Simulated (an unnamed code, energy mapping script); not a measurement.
## Spin model of CrB2 from collinear orders

Aim: the exchange couplings of CrB2 from the energies of a few collinear orders, and the ordering temperature that they give.

Method: LDA; plane waves, collinear spin, no spin–orbit coupling, in the unnamed code.

In doubt: warnings of the run leave room for a lower electronic state (steps 3, 5), so energies may not be the lowest and differences between runs may mislead.

### 1. The starting structure

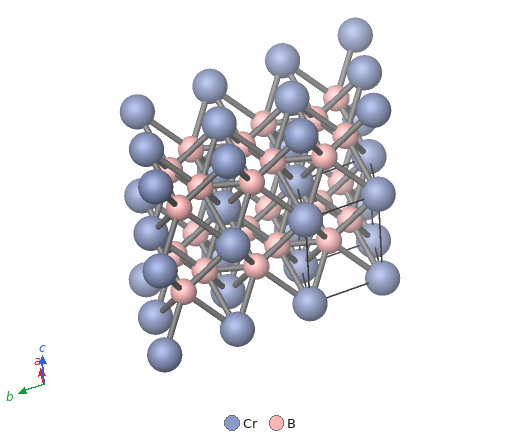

Start, viewed from a free direction; chromium light blue, boron pink. 2×3×2 cells are drawn. Some periodic images of atoms are drawn too.

No correction acts on the open shell here, which makes this the cheap baseline.

### 2. Order 1: parallel, cell A of 6 atoms

Each cell gets its own parallel run on the same mesh, so that most of the mesh error cancels in the differences.

input.yaml reads:

```yaml
crystal:
  lattice:
    - [2.97, 0.0, 0.0]
    - [1.485, -2.572095449, -3.07]
    - [1.485, 2.572095449, -3.07]
  atoms:
    - { symbol: Cr, position: [0.0, 0.0, 0.0], spin: 2.5 }
    - { symbol: Cr, position: [0.5, 0.5, 0.5], spin: 2.5 }
    - { symbol: B, position: [0.25, 0.416666667, 0.083333334] }
    - { symbol: B, position: [0.75, 0.916666666, 0.583333333] }
    - { symbol: B, position: [0.75, 0.583333334, 0.916666666] }
    - { symbol: B, position: [0.25, 0.083333334, 0.416666666] }
magnetization:
  spin_polarized: true
kpoints:
  mp_grid: { grid: [14, 14, 14] }
hamiltonian:
  xc: lda
scf:
  occupations: { method: fermi_dirac, width: 0.1 }
output:
  eigenvalues: true
```

Started as:

```console
> dft run input.yaml --threads 4 --pin off --max-ram 8192MiB --backend cpu --events-out ev --progress --plain --runs-dir out
```

Numbers of over 12 decimals in the logs are rounded to 6 here.

The program printed:

```text
Engine: dft, aarch64-unknown-linux-gnu
Pseudopotentials: kind: paw
Pseudopotential: Cr, paw, valence charge 14, recommended cutoff 420 eV (normal), Cr.paw
Pseudopotential: B, paw, valence charge 3, recommended cutoff 420 eV (normal), B.paw
Functional definition: SPW92
  exchange = slater_x
  correlation = pw_c
Crystal: 6 atoms, lattice volume = 46.904 Å³
Basis set: ecut = 420 eV, 907 PW (Γ)
Bands: 29, of which v1, the nominal top of the filled ones, is band 20 counted from 1 (19 counted from 0)
Symmetry: 16 space group operations
Space group: P6/mmm (ITA 191), of the structure as read, at distance tolerance 3.6e-5 Å
Magnetic group: BNS 191.233 (UNI 1463), of the structure as read, at distance tolerance 3.6e-5 Å
k-points: 428 of 2744
Non-local potential: Cr, projectors of the file, l = 0: 3, l = 1: 2, l = 2: 3, l = 3: 1
Non-local potential: B, projectors of the file, l = 0: 2, l = 1: 2, l = 2: 1
PAW form: soft (Blöchl's): semilocal exchange-correlation on the pseudo side does not see the compensation charge
PAW frozen core: Cr, regenerated for the run's functional, and the local potential with it (the file was generated under x = pbe(κ = 0.804, μ = 0.219515), c = pbe(β = 0.066725))
PAW frozen core: B, regenerated for the run's functional, and the local potential with it (the file was generated under x = pbe(κ = 0.804, μ = 0.219515), c = pbe(β = 0.066725))
PAW one-centre angular grid: Cr, 590 points (default); XC on 64 Gauss nodes
PAW one-centre angular grid: B, 110 points (default); XC on 64 Gauss nodes
Initial density: superposition of atomic densities (chi_scale 0.1, normalization cell)
Starting moments: Σ|m| = 5 μB on 2 of 6 sites
Initial wavefunctions: pseudopotential atomic-orbital guess
Functional: x = slater, c = lda
SCF iter   1: F=—  HF=-7258.580904 eV  |F-HF|=—  |Δ(HF+E_count)|=         —  Δρ=2.49e-1 (↑2.49e-1 ↓6.45e-2)  dr2=4.62e1  dr2_m=5.94e0  M=0.702 μB ∫|m|=0.768 μB  β_m=0.30  ethr=3.10e-3  ⟨swp⟩=5.6  Hψ=96089  notcnv=0
Mixer restart at iter 1: flushing history
preconditioner: auto → Kerker (q_TF=auto, 2.657 Å⁻¹)  [metal: Δε(μ)=0.000 eV  Ē_g=9.624 eV  σ=0.100 eV  W_gap=0.00  n_scr=16 (ndim 8)  ℏωp=26.6 eV  f_vac=0.000  D(μ)=3.45/eV (n_scr^D=40)]
spin=Collinear: Kerker preconditioning applied to the charge; magnetization (m = ρ↑ − ρ↓) channel mixes plain (no charge-response kernel on spin).
SCF iter   2: F=—  HF=-7250.488580 eV  |F-HF|=—  |Δ(HF+E_count)|=    8.09e0  Δρ=1.23e-1 (↑1.23e-1 ↓4.43e-2)  dr2=1.12e1  dr2_m=2.07e0  M=1.087 μB ∫|m|=1.109 μB  β_m=0.43  ethr=3.10e-3  ⟨swp⟩=3.4  Hψ=64767  notcnv=0  defer=68
SCF iter   3: F=—  HF=-7246.765603 eV  |F-HF|=—  |Δ(HF+E_count)|=         —  Δρ=2.27e-2 (↑2.27e-2 ↓1.84e-2)  dr2=4.53e-1  dr2_m=2.36e-2  M=1.859 μB ∫|m|=1.896 μB  β_m=0.43  ethr=3.10e-3  ⟨swp⟩=3.2  Hψ=54370  notcnv=0  defer=22
Mixer restart at iter 3: flushing history
SCF iter   4: F=—  HF=-7246.914370 eV  |F-HF|=—  |Δ(HF+E_count)|=   1.49e-1  Δρ=1.22e-2 (↑1.17e-2 ↓1.22e-2)  dr2=1.29e-1  dr2_m=1.15e-2  M=1.754 μB ∫|m|=1.800 μB  β_m=0.65  ethr=1.13e-3  ⟨swp⟩=2.8  Hψ=52469  notcnv=0  defer=62
SCF iter   5: F=—  HF=-7247.234643 eV  |F-HF|=—  |Δ(HF+E_count)|=   3.20e-1  Δρ=6.79e-3 (↑6.79e-3 ↓6.13e-3)  dr2=7.50e-2  dr2_m=5.41e-4  M=1.721 μB ∫|m|=1.787 μB  β_m=0.82  ethr=3.23e-4  ⟨swp⟩=2.1  Hψ=48232  notcnv=0  defer=63
SCF iter   6: F=—  HF=-7247.288941 eV  |F-HF|=—  |Δ(HF+E_count)|=   5.43e-2  Δρ=3.89e-3 (↑3.89e-3 ↓3.12e-3)  dr2=3.28e-3  dr2_m=4.16e-3  M=1.633 μB ∫|m|=1.694 μB  β_m=0.84  ethr=1.88e-4  ⟨swp⟩=2.8  Hψ=47212  notcnv=0  defer=62
SCF iter   7: F=—  HF=-7247.283755 eV  |F-HF|=—  |Δ(HF+E_count)|=   5.19e-3  Δρ=2.88e-3 (↑2.88e-3 ↓1.15e-3)  dr2=1.45e-3  dr2_m=1.65e-3  M=1.614 μB ∫|m|=1.670 μB  β_m=0.92  ethr=8.19e-6  ⟨swp⟩=2.0  Hψ=53354  notcnv=0  defer=67
SCF iter   8: F=—  HF=-7247.283481 eV  |F-HF|=—  |Δ(HF+E_count)|=   2.74e-4  Δρ=8.90e-4 (↑8.90e-4 ↓6.22e-4)  dr2=1.05e-3  dr2_m=1.07e-5  M=1.598 μB ∫|m|=1.649 μB  β_m=0.85  ethr=3.62e-6  ⟨swp⟩=1.5  Hψ=25759  notcnv=0  defer=72
SCF iter   9: F=—  HF=-7247.283415 eV  |F-HF|=—  |Δ(HF+E_count)|=   6.55e-5  Δρ=4.93e-5 (↑4.93e-5 ↓3.62e-5)  dr2=9.34e-7  dr2_m=4.01e-7  M=1.613 μB ∫|m|=1.667 μB  β_m=0.80  ethr=2.63e-6  ⟨swp⟩=2.8  Hψ=43839  notcnv=0  defer=78
SCF iter  10: F=—  HF=-7247.283415 eV  |F-HF|=—  |Δ(HF+E_count)|=   4.86e-7  Δρ=4.39e-5 (↑4.39e-5 ↓2.42e-5)  dr2=2.65e-7  dr2_m=4.69e-7  M=1.612 μB ∫|m|=1.665 μB  β_m=0.77  ethr=2.33e-9  ⟨swp⟩=2.1  Hψ=41409  notcnv=0  defer=78
SCF iter  11: F=—  HF=-7247.283415 eV  |F-HF|=—  |Δ(HF+E_count)|=   1.30e-7  Δρ=2.12e-5 (↑2.12e-5 ↓1.08e-5)  dr2=7.92e-8  dr2_m=1.03e-7  M=1.612 μB ∫|m|=1.665 μB  β_m=0.88  ethr=6.62e-10  ⟨swp⟩=1.9  Hψ=34749  notcnv=0  defer=78
SCF iter  12: F=—  HF=-7247.283415 eV  |F-HF|=—  |Δ(HF+E_count)|=   3.39e-8  Δρ=3.77e-6 (↑3.77e-6 ↓1.49e-6)  dr2=3.95e-9  dr2_m=2.34e-9  M=1.612 μB ∫|m|=1.665 μB  β_m=0.94  ethr=1.98e-10  ⟨swp⟩=2.1  Hψ=32697  notcnv=0  defer=78
SCF iter  13: F=-7247.283415 eV  HF=-7247.283415 eV  |F-HF|=4.58e-10  |Δ(HF+E_count)|=  2.29e-10  Δρ=6.56e-7 (↑2.70e-7 ↓6.56e-7)  dr2=5.15e-10  dr2_m=2.07e-11  M=1.612 μB ∫|m|=1.665 μB  ethr=9.88e-12  ⟨swp⟩=1.7  Hψ=71558  notcnv=0
SCF 1 converged in 13 iterations: F = -7247.283415 eV  dr2 = 5.15e-10
  greatest PAW one-centre occupation: 1.000 electrons in one spin orbital (limit 2), on the Cr atom at site 1 (counted from 0), in its partial waves of l = 0
the search or the solves at the SCF's close seem to have found levels that the self-consistency loop had missed (the run counts 13). By its estimate they hold under 1e-12 electrons; where the run keeps them, the occupations were computed again with them
SCF converged after 13 iterations
Magnetization: 1.6116 μB (20.8058 up, 19.1942 down)
Absolute magnetization: 1.6649 μB (∫|ρ↑−ρ↓|, with the PAW one-centre terms)
Spin contamination: 0.0147 ħ² per cell (⟨S²⟩ above its minimum at these occupations)
Per-site moments (μB) at R_I (Å): [(0.745852, 0.949335), (0.745852, 0.949335), (-0.00379341, 0.707326), (-0.00379341, 0.707326), (-0.00379341, 0.707326), (-0.00379341, 0.707326)]
Free energy (F): -7247.283415 eV
Harris-Foulkes:  -7247.283415 eV  (|F-HF|=4.58e-10)
Internal energy: -7247.127573 eV  (E = F + TS)
E sigma→0 (E₀):  -7247.205494 eV
Entropy (-TS):   -0.155842 eV (-25.974 meV/atom)
Fermi energy:    16.243147 eV
--- Per-component energies (eV) ---
  E_band       = -282.889256
  E_kinetic    = 891.422951
  E_local      = -2940.379517  (includes V_loc(G=0)·N_el)
  E_nonlocal   = 214.799874
  E_hartree    = 1279.290421
  E_xc         = -408.822372
  E_vxc        = -512.618519  (∫ρ·V_xc dr)
  E_paw        = -2573.645824  (= ΣΔE_a)
  E_vpaw       = -494.694290  (= ΣTr[D̂ρ^β])
  E_aug_tail   = 0.000769  (compensation charges beyond the density's cutoff)
  E_ewald      = -3710.707461
  E_core_change = 0.913587  (= ΣΔE_core)
  E_smearing   = -0.155842  (= −TS)
  E_closure    = 0.000000  (closes the sum)
  Σ components = -7247.283415   (vs F -7247.283415, Δ=0.00e0)
--- Band table (eV; the first three rows and the last of 856) ---
  k-point 0 ↑: bands = [... 16 lower, 12.6824, 13.4170, 15.7988, 15.7989, 16.2327, 16.4631, 18.3326, 18.3328, ... 5 higher]
  k-point 1 ↑: bands = [... 16 lower, 12.5038, 13.5249, 15.7645, 15.8363, 16.2182, 16.4322, 18.2023, 18.2116, ... 5 higher]
  k-point 2 ↑: bands = [... 16 lower, 12.4685, 13.6818, 15.6591, 15.9351, 16.1732, 16.3386, 17.9106, 17.9486, ... 5 higher]
  k-point 427 ↓: bands = [... 16 lower, 12.7762, 12.7762, 17.0011, 17.0011, 17.0841, 17.0841, 17.5642, 17.5642, ... 5 higher]
```

It took 60 s on 4 threads of Arm Neoverse N1, shared host; peak memory 1 GiB; 3.8 min of CPU time.

The column dr2 measures how far the density is from self-consistency, as an energy; F and HF (Harris–Foulkes) agree once it is small.

Spin moment in the sphere by atom:

```
atom  spin moment in the sphere (μB)
 Cr1                           0.746
 Cr2                           0.746
  B3                          -0.004
  B4                          -0.004
  B5                          -0.004
  B6                          -0.004
```

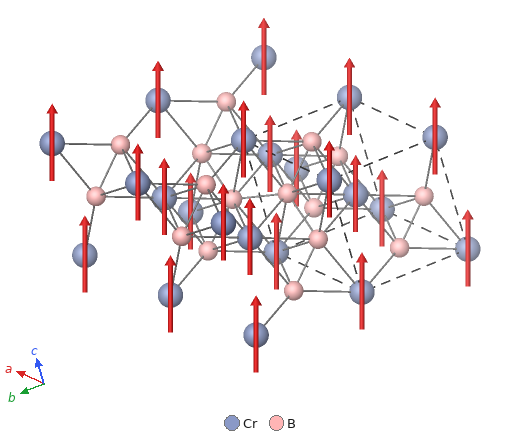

Spin moment in the sphere as arrows, the longest 0.746 μB. Up and down stand for the sign. Arrows give size and sign along the axis of quantisation, drawn up and down the page. 2×2×1 cells are drawn. Some periodic images of atoms are drawn too.

The run ends ferromagnetic.

### 3. Run 2 (compensated +−; cell A, 6 atoms)

This order reverses 4 of the 6 neighbours at 2.97 Å and 2 of the 2 neighbours at 3.07 Å, counted for an average magnetic atom.

input.yaml, as its differences from that of step 2:

```diff
@@ -7,3 +7,3 @@
     - { symbol: Cr, position: [0.0, 0.0, 0.0], spin: 2.5 }
-    - { symbol: Cr, position: [0.5, 0.5, 0.5], spin: 2.5 }
+    - { symbol: Cr, position: [0.5, 0.5, 0.5], spin: -2.5 }
     - { symbol: B, position: [0.25, 0.416666667, 0.083333334] }
```

The program printed:

```text
[...]
Crystal: 6 atoms, lattice volume = 46.904 Å³
Basis set: ecut = 420 eV, 907 PW (Γ)
Bands: 29, of which v1, the nominal top of the filled ones, is band 20 counted from 1 (19 counted from 0)
Symmetry: 8 space group operations
[...]
k-points: 428 of 2744
[...]
Starting moments: Σ|m| = 5 μB on 2 of 6 sites
Starting magnetic order: antiferromagnet; a translation exchanges its spin sublattices: spin-degenerate at every k-point
[...]
WARN: the translation (0.5, 0.5, 0.5) carries every atom to within crystal.symmetry.tolerance of an atom of its element with the starting moment reversed, but both spin channels are solved: site 4 translated lies 8.66e-10 (fractional; 3.07e-9 Å) from site 5 (counted from 0 in this solve's list of atoms, which can differ from the deck's where the deck declares a space group, asks for a supercell or sets defects), and  [...]
SCF iter   1: F=—  HF=-7258.501016 eV  |F-HF|=—  |Δ(HF+E_count)|=         —  Δρ=1.79e-1 (↑1.79e-1 ↓1.79e-1)  dr2=4.66e1  dr2_m=5.46e0  M=-0.000 μB ∫|m|=0.920 μB  β_m=0.30  ethr=3.10e-3  ⟨swp⟩=5.7  Hψ=99270  notcnv=0  defer=2
[...]
SCF iter  18: F=-7247.258617 eV  HF=-7247.258617 eV  |F-HF|=1.26e-9  |Δ(HF+E_count)|=  9.51e-10  Δρ=7.18e-7 (↑7.18e-7 ↓6.25e-7)  dr2=1.26e-9  dr2_m=6.85e-12  M=-0.000 μB ∫|m|=1.548 μB  ethr=1.30e-11  ⟨swp⟩=1.0  Hψ=53701  notcnv=0
SCF 1 converged in 18 iterations: F = -7247.258617 eV  dr2 = 1.26e-9
[...]
Following the negative reading down, search 1: the free energy F (with its fill's electron-count term) along its direction. At the converged state itself: F - F(close) = -1.143e-9 eV
  point 1 (+, 4.0e-4 eV away): F - F(close) = -2.990e-6 eV
  point 2 (+, 1.6e-3 eV away): F - F(close) = -1.185e-5 eV
  point 3 (+, 6.4e-3 eV away): F - F(close) = -4.718e-5 eV
  point 4 (+, 2.6e-2 eV away): F - F(close) = -1.853e-4 eV
  point 5 (+, 1.0e-1 eV away): F - F(close) = -6.886e-4 eV
  point 6 (+, 4.1e-1 eV away): F - F(close) = -1.994e-3 eV
  point 7 (+, 1.6e0 eV away): F - F(close) = +3.422e-4 eV
  point 8 (-, 2.6e-2 eV away): F - F(close) = -1.863e-4 eV
  point 9 (-, 1.0e-1 eV away): F - F(close) = -6.948e-4 eV
  point 10 (-, 4.1e-1 eV away): F - F(close) = -2.037e-3 eV
  point 11 (-, 1.6e0 eV away): F - F(close) = +1.133e-4 eV
[...]
Starting moments: Σ|m| = 5 μB on 2 of 6 sites; this step starts from the density that it was given
[...]
the translation (0.5, 0.5, 0.5) carries every atom to within crystal.symmetry.tolerance of an atom of its element with the starting moment reversed, but both spin channels are solved: site 4 translated lies 8.66e-10 (fractional; 3.07e-9 Å) from site 5 (counted from 0 in this solve's list of atoms, which can differ from the deck's where the deck declares a space group, asks for a supercell or sets defects), and one ch [...]
[...]
SCF 2 converged in 26 iterations: F = -7247.283415 eV  dr2 = 1.07e-10
The result is that of the SCF that stage 1 started: 0.025 eV lower in free energy than the state whose close was followed first; 18 iterations were spent on what was left
at 4 of the mixer's solves, the last at iteration 16, it left a direction of its history that read negative out of its fit and stepped the other way along it
[...]
WARN: the starting moments were not kept: 1 of 2 ended reversed and 1 kept their direction, counting a site from 0.1 of the cell's largest site moment. The largest reversed, site 0 (counted from 0, in the order of the report's site_moments_mub), started with +2.5 μB and closes at -7.5e-1 μB in its sphere. The starting moments cancel, and the net magnetisation is 1.7e0 μB in size, over 0.1 of its absolute magnetisatio [...]
SCF converged after 26 iterations
an eigenvalue changed by more than its tolerance at an iteration that met the thresholds in force, so the SCF went on 1 time: the last check found none over its tolerance
Magnetization: -1.6116 μB (19.1942 up, 20.8058 down)
Absolute magnetization: 1.6649 μB (∫|ρ↑−ρ↓|, with the PAW one-centre terms)
[...]
Per-site moments (μB) at R_I (Å): [(-0.745842, 0.949335), (-0.745836, 0.949335), (0.00379304, 0.707326), (0.00379304, 0.707326), (0.00379304, 0.707326), (0.00379304, 0.707326)]
Free energy (F): -7247.283415 eV
[...]
Internal energy: -7247.127573 eV  (E = F + TS)
E sigma→0 (E₀):  -7247.205494 eV
Entropy (-TS):   -0.155842 eV (-25.974 meV/atom)
Fermi energy:    16.243156 eV
[...]
--- Band table (eV; the first three rows and the last of 856) ---
  k-point 0 ↑: bands = [... 16 lower, 13.3730, 13.4689, 16.3712, 16.3713, 17.1639, 17.2720, 18.7287, 18.7287, ... 5 higher]
  k-point 1 ↑: bands = [... 16 lower, 12.9543, 13.8321, 16.3325, 16.3946, 17.1304, 17.2486, 18.5968, 18.6058, ... 5 higher]
  k-point 2 ↑: bands = [... 16 lower, 12.7220, 14.1411, 16.2155, 16.4622, 17.0281, 17.1765, 18.3127, 18.3501, ... 5 higher]
  k-point 427 ↓: bands = [... 16 lower, 12.3719, 12.3719, 16.1909, 16.1909, 16.3866, 16.3866, 17.0948, 17.0948, ... 5 higher]
```

It took 5.6 min on 4 threads; peak memory 1.4 GiB; 22 min of CPU time.

Spin moment in the sphere by atom:

```
atom  spin moment in the sphere (μB)
 Cr1                          -0.746
 Cr2                          -0.746
  B3                           0.004
  B4                           0.004
  B5                           0.004
  B6                           0.004
```

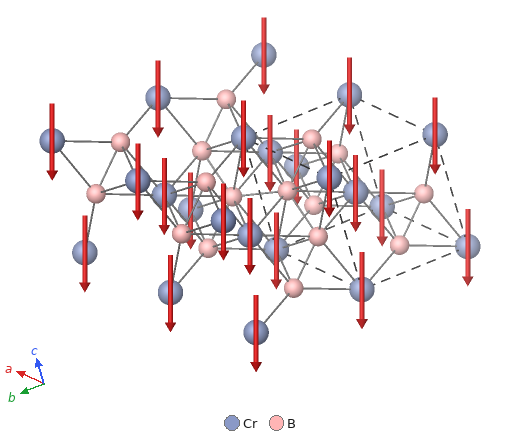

Spin moment in the sphere as arrows, the longest 0.746 μB. Up and down stand for the sign. Arrows give size and sign along the axis of quantisation, drawn up and down the page. 2×2×1 cells are drawn. Some periodic images of atoms are drawn too.

The run ends ferromagnetic, not as typed: a moment turned or collapsed in the SCF or in the program's search for a lower state.

### 4. Order 3: parallel, cell B of 6 atoms

A new cell needs its own zero of energy.

This run holds the same structure in another cell (b 4.272 → 2.970 Å, c 4.272 → 6.140 Å, α 74.0 → 90.0°, β 69.7 → 90.0°, γ 69.7 → 120.0°).

input.yaml, the sections that differ from step 3:

```yaml
crystal:
  lattice:
    - [2.97, 0.0, 0.0]
    - [-1.485, 2.572095449, 0.0]
    - [0.0, 0.0, 6.14]
  atoms:
    - { symbol: Cr, position: [0.0, 0.0, 0.0], spin: 2.5 }
    - { symbol: Cr, position: [0.0, 0.0, 0.5], spin: 2.5 }
    - { symbol: B, position: [0.333333333, 0.666666667, 0.25] }
    - { symbol: B, position: [0.333333333, 0.666666667, 0.75] }
    - { symbol: B, position: [0.666666667, 0.333333333, 0.25] }
    - { symbol: B, position: [0.666666667, 0.333333333, 0.75] }
kpoints:
  mp_grid: { grid: [15, 15, 7] }
# magnetization, hamiltonian, scf, output: as in step 3
```

The program printed:

```text
[...]
Crystal: 6 atoms, lattice volume = 46.904 Å³
Basis set: ecut = 420 eV, 909 PW (Γ)
Bands: 29, of which v1, the nominal top of the filled ones, is band 20 counted from 1 (19 counted from 0)
Symmetry: 48 space group operations
[...]
k-points: 108 of 1575
[...]
Starting moments: Σ|m| = 5 μB on 2 of 6 sites
[...]
k-point 0 ↑: bands = [... 16 lower, 14.2145, 14.6599, 14.6599, 15.2340, 15.2340, 15.7978, 15.7978, 15.8100, ... 5 higher]
  k-point 1 ↑: bands = [... 16 lower, 14.2697, 14.2731, 14.2731, 15.6642, 15.6642, 15.6862, 15.6862, 15.7349, ... 5 higher]
  k-point 2 ↑: bands = [... 16 lower, 14.3535, 14.4444, 14.4444, 15.4029, 15.4029, 15.5227, 16.3005, 16.3005, ... 5 higher]
  k-point 107 ↓: bands = [... 16 lower, 12.8511, 12.8511, 16.9615, 17.0781, 17.1360, 17.1360, 17.5707, 17.5707, ... 5 higher]
[key lines of the parts left out:]
SCF converged after 12 iterations
Magnetization: 1.6181 μB (20.8091 up, 19.1909 down)
Free energy (F): -7247.283546 eV
Fermi energy:    16.243027 eV
```

The job ended after 17 s (4 threads; peak memory 0.51 GiB).

The run ends ferromagnetic. For each magnetic atom its energy differs from the parallel run of the first cell by -0.15 meV, an error that one common reference would have brought in.

### 5. Order 4: compensated +−, cell B of 6 atoms

This order reverses 0 of the 6 neighbours at 2.97 Å and 2 of the 2 neighbours at 3.07 Å, counted for an average magnetic atom.

input.yaml, as its differences from that of step 4:

```diff
@@ -7,3 +7,3 @@
     - { symbol: Cr, position: [0.0, 0.0, 0.0], spin: 2.5 }
-    - { symbol: Cr, position: [0.0, 0.0, 0.5], spin: 2.5 }
+    - { symbol: Cr, position: [0.0, 0.0, 0.5], spin: -2.5 }
     - { symbol: B, position: [0.333333333, 0.666666667, 0.25] }
```

The program printed:

```text
[...]
Crystal: 6 atoms, lattice volume = 46.904 Å³
Basis set: ecut = 420 eV, 909 PW (Γ)
Bands: 29, of which v1, the nominal top of the filled ones, is band 20 counted from 1 (19 counted from 0)
Symmetry: 24 space group operations
[...]
k-points: 108 of 1575
[...]
Starting moments: Σ|m| = 5 μB on 2 of 6 sites
[...]
k-point 0 ↑: bands = [... 16 lower, 14.2145, 14.6599, 14.6599, 15.2340, 15.2340, 15.7978, 15.7978, 15.8100, ... 5 higher]
  k-point 1 ↑: bands = [... 16 lower, 14.2697, 14.2732, 14.2732, 15.6642, 15.6642, 15.6862, 15.6862, 15.7350, ... 5 higher]
  k-point 2 ↑: bands = [... 16 lower, 14.3535, 14.4444, 14.4444, 15.4029, 15.4029, 15.5227, 16.3005, 16.3005, ... 5 higher]
  k-point 107 ↓: bands = [... 16 lower, 12.8511, 12.8511, 16.9616, 17.0781, 17.1360, 17.1360, 17.5707, 17.5707, ... 5 higher]
[key lines of the parts left out:]
SCF converged after 13 iterations
Magnetization: 1.6182 μB (20.8091 up, 19.1909 down)
Free energy (F): -7247.283545 eV
Fermi energy:    16.243033 eV
```

Run time: 74 s. Hardware: 4 threads; peak memory 0.62 GiB; 4.6 min of CPU time.

The run ends ferromagnetic, not as typed: a moment turned or collapsed in the SCF or in the program's search for a lower state.

(Part 1 of 2 ends here.)

[Logs and program files are shortened in this print: banners, set-up blocks, solver, clock and traceback lines can be left out without a mark of their own.]

[Logs are printed without paths, hosts, clocks, repeated set-up lines and the standing remarks that a program may print on its own settings, such as how far it seeks lower states.]

[Hosts, paths, dates, database ids (printed as entryN), source tags and the programs' standing remarks are cut or masked in the printed files.]

[Where a cell is said to come from a database of computed structures, the database is the Materials Project.]
